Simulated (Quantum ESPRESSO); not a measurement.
# Grüneisen parameters and expansion of BAs (F-43m)

Wanted: mode Grüneisen parameters of BAs and a free-energy fit over volumes.

Measurements to reproduce:
- volume expansion coefficient 11.55 1e-6/K near room temperature (given in “Basic Physical Properties of Cubic Boron Arsenide (three times its linear coefficient)”, 2019, arxiv:1911.11281)
- volume expansion coefficient 10.8 1e-6/K near room temperature (given in “Thermal expansion coefficients of high thermal conducting BAs and BP materials (three times its linear coefficient)”, 2019, arxiv:1906.04101)

Main program and level: Quantum ESPRESSO 7.5; DFT PBE+D3(BJ), scalar-relativistic, plane waves, GBRV ultrasoft pseudopotentials.

## (1) Set-up

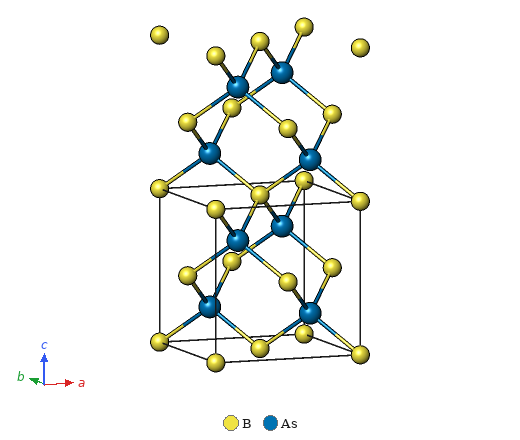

The starting structure, seen slightly off an axis (boron yellow, arsenic blue). 1×1×2 cells are drawn. This picture shows the conventional cell, with its axes. Bonds to atoms that aren't drawn are left out. Some periodic images of atoms are drawn too.

## (2) A first coarse run

A cheap single point shows whether the cell is a metal or an insulator and how far it is from rest; that sets the k-mesh and the occupations of what follows.

Contents of probe.in:

```
&CONTROL
  calculation = 'scf'
  prefix      = 'x'
  outdir      = './tmp'
  pseudo_dir  = './pseudo'
  tprnfor     = .true.
  tstress     = .true.
  verbosity   = 'high'
/
&SYSTEM
  ibrav           = 0
  nat             = 2
  ntyp            = 2
  ecutwfc         = 40.0
  ecutrho         = 240.0
  occupations     = 'smearing'
  smearing        = 'gaussian'
  degauss         = 0.01
  vdw_corr        = 'grimme-d3'
  dftd3_version   = 4
  dftd3_threebody = .false.
/
&ELECTRONS
  conv_thr         = 1.0d-07
  mixing_beta      = 0.7
  electron_maxstep = 100
/
ATOMIC_SPECIES
 B      10.8100  B.upf
 As     74.9216  As.upf
CELL_PARAMETERS angstrom
     0.000000000    2.388500000    2.388500000
     2.388500000    0.000000000    2.388500000
     2.388500000    2.388500000    0.000000000
ATOMIC_POSITIONS crystal
 B      0.000000000   0.000000000   0.000000000
 As     0.250000000   0.250000000   0.250000000
K_POINTS automatic
 6 6 6 0 0 0
```

Started as:

```bash
$ OMP_NUM_THREADS=1 mpirun -n 8 pw.x -nk 8 -in probe.in > probe.out
```

Output:

```text
Program PWSCF v.7.5

     This program is part of the open-source Quantum ESPRESSO suite
     for quantum simulation of materials; please cite
         "P. Giannozzi et al., J. Phys.:Condens. Matter 21 395502 (2009);
         "P. Giannozzi et al., J. Phys.:Condens. Matter 29 465901 (2017);
         "P. Giannozzi et al., J. Chem. Phys. 152 154105 (2020);
     in publications or presentations arising from this work. More details at

     Message from routine setup:
     using ibrav=0 with symmetry is DISCOURAGED, use correct ibrav instead

     G-vector sticks info
     --------------------
     sticks:   dense  smooth     PW     G-vecs:    dense   smooth      PW
     Sum         673     439    151                11575     6231    1139

     Using Slab Decomposition

     bravais-lattice index     =            0
     lattice parameter (alat)  =       6.3832  a.u.
     unit-cell volume          =     183.9087 (a.u.)^3
     number of atoms/cell      =            2
     number of atomic types    =            2
     number of electrons       =         8.00
     number of Kohn-Sham states=            8
     kinetic-energy cutoff     =      40.0000  Ry
     charge density cutoff     =     240.0000  Ry
     scf convergence threshold =      1.0E-07
     mixing beta               =       0.7000
     number of iterations used =            8  plain     mixing
     Exchange-correlation= SLA  PW   PBE  PBE
                           (   1   4   3   4   0   0   0)

     celldm(1)=   6.383210  celldm(2)=   0.000000  celldm(3)=   0.000000
     celldm(4)=   0.000000  celldm(5)=   0.000000  celldm(6)=   0.000000

     crystal axes: (cart. coord. in units of alat)
               a(1) = (   0.000000   0.707107   0.707107 )
               a(2) = (   0.707107   0.000000   0.707107 )
               a(3) = (   0.707107   0.707107   0.000000 )

     reciprocal axes: (cart. coord. in units 2 pi/alat)
               b(1) = ( -0.707107  0.707107  0.707107 )
               b(2) = (  0.707107 -0.707107  0.707107 )
               b(3) = (  0.707107  0.707107 -0.707107 )

     PseudoPot. # 1 for B  read from file:
     ./pseudo/B.upf
     Pseudo is Ultrasoft + core correction, Zval =  3.0
     Using radial grid of  781 points,  4 beta functions with:
                l(1) =   0
                l(2) =   0
                l(3) =   1
                l(4) =   1
     Q(r) pseudized with  8 coefficients,  rinner =    1.100   1.100   1.100

     PseudoPot. # 2 for As read from file:
     ./pseudo/As.upf
     Pseudo is Ultrasoft + core correction, Zval =  5.0
     Using radial grid of  875 points,  6 beta functions with:
                l(1) =   0
                l(2) =   0
                l(3) =   1
                l(4) =   1
                l(5) =   2
                l(6) =   2
     Q(r) pseudized with  8 coefficients,  rinner =    1.300   1.300   1.300
                                                       1.300   1.300

     atomic species   valence    mass     pseudopotential
     B                 3.00    10.81000     B ( 1.00)
     As                5.00    74.92160     As( 1.00)

     24 Sym. Ops. (no inversion) found

                                    s                        frac. trans.

      isym =  1     identity

 cryst.   s( 1) = (     1          0          0      )
                  (     0          1          0      )
                  (     0          0          1      )

 cart.    s( 1) = (  1.0000000 -0.0000000  0.0000000 )
                  ( -0.0000000  1.0000000  0.0000000 )
                  ( -0.0000000  0.0000000  1.0000000 )

      isym =  2     180 deg rotation - cart. axis [0,0,1]

 cryst.   s( 2) = (     0          1         -1      )
                  (     1          0         -1      )
                  (     0          0         -1      )

 cart.    s( 2) = ( -1.0000000  0.0000000  0.0000000 )
                  (  0.0000000 -1.0000000  0.0000000 )
                  (  0.0000000 -0.0000000  1.0000000 )

      isym =  3     180 deg rotation - cart. axis [0,1,0]

 cryst.   s( 3) = (     0         -1          1      )
                  (     0         -1          0      )
                  (     1         -1          0      )

 cart.    s( 3) = ( -1.0000000 -0.0000000 -0.0000000 )
                  (  0.0000000  1.0000000 -0.0000000 )
                  (  0.0000000  0.0000000 -1.0000000 )

      isym =  4     180 deg rotation - cart. axis [1,0,0]

 cryst.   s( 4) = (    -1          0          0      )
                  (    -1          0          1      )
                  (    -1          1          0      )

 cart.    s( 4) = (  1.0000000  0.0000000 -0.0000000 )
                  ( -0.0000000 -1.0000000 -0.0000000 )
                  ( -0.0000000 -0.0000000 -1.0000000 )

      isym =  5     120 deg rotation - cart. axis [-1,-1,-1]

 cryst.   s( 5) = (     0          0          1      )
[...]
cart.    s( 5) = (  0.0000000  1.0000000 -0.0000000 )
[...]
isym =  6     120 deg rotation - cart. axis [-1,1,1]

 cryst.   s( 6) = (     1         -1          0      )
[...]
cart.    s( 6) = ( -0.0000000 -1.0000000 -0.0000000 )
[...]
isym =  7     120 deg rotation - cart. axis [1,1,-1]

 cryst.   s( 7) = (    -1          1          0      )
[...]
cart.    s( 7) = ( -0.0000000  1.0000000  0.0000000 )
[...]
isym =  8     120 deg rotation - cart. axis [1,-1,1]

 cryst.   s( 8) = (     0          0         -1      )
[...]
cart.    s( 8) = (  0.0000000 -1.0000000  0.0000000 )
[...]
isym =  9     120 deg rotation - cart. axis [1,1,1]

 cryst.   s( 9) = (     0          1          0      )
[...]
cart.    s( 9) = ( -0.0000000  0.0000000  1.0000000 )
[...]
isym = 10     120 deg rotation - cart. axis [-1,1,-1]

 cryst.   s(10) = (    -1          0          1      )
[...]
cart.    s(10) = (  0.0000000 -0.0000000  1.0000000 )
[...]
isym = 11     120 deg rotation - cart. axis [1,-1,-1]

 cryst.   s(11) = (     1          0         -1      )
[...]
cart.    s(11) = (  0.0000000  0.0000000 -1.0000000 )
[...]
isym = 12     120 deg rotation - cart. axis [-1,-1,1]

 cryst.   s(12) = (     0         -1          0      )
[...]
cart.    s(12) = ( -0.0000000 -0.0000000 -1.0000000 )
[...]
isym = 13     inv. 180 deg rotation - cart. axis [1,1,0]

[...]
1.0000   1.0000   1.0000   1.0000   0.0000   0.0000   0.0000   0.0000

          k = 0.2357 0.2357-0.2357 (   769 PWs)   bands (ev):

    -5.0275   1.9142   7.1439   7.1439  11.5452  13.5031  13.5031  17.4422

     occupation numbers
     1.0000   1.0000   1.0000   1.0000   0.0000   0.0000   0.0000   0.0000

          k =-0.3536-0.3536 0.3536 (   778 PWs)   bands (ev):

    -3.8763  -0.1314   6.8402   6.8402  11.3709  13.4495  13.4495  17.6339

     occupation numbers
     1.0000   1.0000   1.0000   1.0000   0.0000   0.0000   0.0000   0.0000

          k = 0.2357 0.0000-0.0000 (   793 PWs)   bands (ev):

    -6.1400   6.3731   6.9437   6.9437  10.9151  14.3245  14.3245  14.3662

     occupation numbers
     1.0000   1.0000   1.0000   1.0000   0.0000   0.0000   0.0000   0.0000

          k = 0.3536 0.1179-0.1179 (   795 PWs)   bands (ev):

    -5.1292   3.1799   6.0249   6.1418  11.4022  13.9989  15.1460  15.4237

     occupation numbers
     1.0000   1.0000   1.0000   1.0000   0.0000   0.0000   0.0000   0.0000

          k =-0.2357-0.4714 0.4714 (   792 PWs)   bands (ev):

    -3.7076   0.4485   4.9993   6.0696  11.7082  14.2485  15.0564  17.0070

     occupation numbers
     1.0000   1.0000   1.0000   1.0000   0.0000   0.0000   0.0000   0.0000

          k =-0.1179-0.3536 0.3536 (   792 PWs)   bands (ev):

    -4.1503   1.1800   4.6062   6.7268  12.2037  14.3453  14.3738  17.3715

     occupation numbers
     1.0000   1.0000   1.0000   1.0000   0.0000   0.0000   0.0000   0.0000

          k = 0.0000-0.2357 0.2357 (   791 PWs)   bands (ev):

[...]
occupation numbers
[...]
k = 0.4714 0.0000-0.0000 (   797 PWs)   bands (ev):

[...]
occupation numbers
[...]
k =-0.1179-0.5893 0.5893 (   779 PWs)   bands (ev):

[...]
occupation numbers
[...]
k =-0.0000-0.4714 0.4714 (   792 PWs)   bands (ev):

[...]
occupation numbers
[...]
k =-0.7071 0.0000 0.0000 (   790 PWs)   bands (ev):

    -2.5615   0.1320   4.5815   4.5815  10.0856  10.0976  20.0799  20.0799

     occupation numbers
     1.0000   1.0000   1.0000   1.0000   0.0000   0.0000   0.0000   0.0000

          k =-0.2357-0.4714 0.7071 (   781 PWs)   bands (ev):

    -3.9471   1.9027   3.7818   5.4408  12.4560  13.8926  14.5570  17.7547

     occupation numbers
     1.0000   1.0000   1.0000   1.0000   0.0000   0.0000   0.0000   0.0000

          k =-0.1179-0.3536 0.5893 (   780 PWs)   bands (ev):

    -2.9206   0.6092   3.2414   4.7922  13.0096  13.9344  16.1799  17.6036

     occupation numbers
     1.0000   1.0000   1.0000   1.0000   0.0000   0.0000   0.0000   0.0000

          k =-0.7071 0.2357 0.0000 (   772 PWs)   bands (ev):

    -2.4416   0.4541   3.5048   3.6952  12.4497  12.6673  17.3655  17.6040

     occupation numbers
     1.0000   1.0000   1.0000   1.0000   0.0000   0.0000   0.0000   0.0000

     the Fermi energy is     9.3219 ev

!    total energy              =     -46.71364200 Ry
     estimated scf accuracy    <       0.00000003 Ry
     smearing contrib. (-TS)   =      -0.00000000 Ry
     internal energy E=F+TS    =     -46.71364200 Ry

     The total energy is F=E-TS. E is the sum of the following terms:
     one-electron contribution =       6.62599823 Ry
     hartree contribution      =       1.25428842 Ry
     xc contribution           =     -34.61201576 Ry
     ewald contribution        =     -19.93341868 Ry
     DFT-D3 Dispersion         =      -0.04849421 Ry

     convergence has been achieved in   6 iterations

     Forces acting on atoms (cartesian axes, Ry/au):

     atom    1 type  1   force =    -0.00000000   -0.00000000   -0.00000000
     atom    2 type  2   force =    -0.00000000   -0.00000000   -0.00000000
     The non-local contrib.  to forces
     atom    1 type  1   force =     0.00000000   -0.00000000   -0.00000000
     atom    2 type  2   force =     0.00000000    0.00000000    0.00000000
     The ionic contribution  to forces
     atom    1 type  1   force =    -0.00000000    0.00000000    0.00000000
     atom    2 type  2   force =    -0.00000000    0.00000000   -0.00000000
     The local contribution  to forces
     atom    1 type  1   force =     0.00000000    0.00000000    0.00000000
     atom    2 type  2   force =     0.00000000    0.00000000    0.00000000
     The core correction contribution to forces
     atom    1 type  1   force =    -0.00000000   -0.00000000    0.00000000
     atom    2 type  2   force =     0.00000000   -0.00000000    0.00000000
     The Hubbard contrib.    to forces
     atom    1 type  1   force =     0.00000000    0.00000000    0.00000000
     atom    2 type  2   force =     0.00000000    0.00000000    0.00000000
     The SCF correction term to forces
     atom    1 type  1   force =     0.00000000    0.00000000    0.00000000
     atom    2 type  2   force =     0.00000000   -0.00000000   -0.00000000

     DFT-D3 dispersion contribution to forces:
     atom    1 type  1   force =    -0.00000000    0.00000000    0.00000000
     atom    2 type  2   force =     0.00000000   -0.00000000   -0.00000000

     Total force =     0.000000     Total SCF correction =     0.000000

     DFT-D3 dispersion Force =     0.000000

     Computing stress (Cartesian axis) and pressure

          total   stress  (Ry/bohr**3)                   (kbar)     P=       -1.17
  -0.00000798   0.00000000   0.00000000           -1.17        0.00        0.00
   0.00000000  -0.00000798  -0.00000000            0.00       -1.17       -0.00
   0.00000000  -0.00000000  -0.00000798            0.00       -0.00       -1.17

     kinetic stress (kbar)   4336.81      0.00      0.00
                               -0.00   4336.81     -0.00
                                0.00     -0.00   4336.81

     local   stress (kbar)   6860.25      0.00      0.00
                                0.00   6860.25      0.00
                                0.00      0.00   6860.25

     nonloc. stress (kbar)  -4250.20     -0.00     -0.00
                               -0.00  -4250.20      0.00
                               -0.00      0.00  -4250.20

     hartree stress (kbar)    334.43      0.00      0.00
                                0.00    334.43     -0.00
                                0.00     -0.00    334.43

     exc-cor stress (kbar)  20983.25     -0.00     -0.00
                               -0.00  20983.25     -0.00
                               -0.00     -0.00  20983.25

     corecor stress (kbar) -22912.20      0.00      0.00
                                0.00 -22912.20      0.00
                                0.00      0.00 -22912.20

     ewald   stress (kbar)  -5314.79      0.00      0.00
                                0.00  -5314.79      0.00
                                0.00      0.00  -5314.79

     hubbard stress (kbar)      0.00      0.00      0.00
                                0.00      0.00      0.00
                                0.00      0.00      0.00

     DFT-D   stress (kbar)    -38.73     -0.00     -0.00
[...]
XDM     stress (kbar)      0.00      0.00      0.00
[...]
dft-nl  stress (kbar)      0.00      0.00      0.00
                                0.00      0.00      0.00
                                0.00      0.00      0.00

     TS-vdW  stress (kbar)      0.00      0.00      0.00
                                0.00      0.00      0.00
                                0.00      0.00      0.00

     MDB     stress (kbar)      0.00      0.00      0.00
                                0.00      0.00      0.00
                                0.00      0.00      0.00

     3D-RISM stress (kbar)      0.00      0.00      0.00
                                0.00      0.00      0.00
                                0.00      0.00      0.00

     Writing all to output data dir ./tmp/x.save/ :
     XML data file, charge density, pseudopotentials, collected wavefunctions

   JOB DONE.
```

The job ended after 1.2 s (8 MPI ranks of Arm Neoverse V2, shared host; 8.6 s of CPU time).

A gap read on the k-mesh alone can miss the band edges.

This step gave:

```yaml
volume_per_atom: 13.63 Å³
pressure: -0.1170 GPa
gap_on_the_k_mesh: 1.281 eV
```

The start is under -0.12 GPa at this level and looks like an insulator or semiconductor on this mesh.

[end of part 1 of 9]

[Logs are printed without paths, hosts, clocks, repeated set-up lines and the standing remarks that a program may print on its own settings, such as how far it seeks lower states.]

[Hosts, paths, dates, database ids (printed as entryN), source tags and the programs' standing remarks are cut or masked in the printed files.]

[A step with changed settings may run another functional than the one named; its input shows which.]

[Of the runs on displaced cells, only some may be shown.]
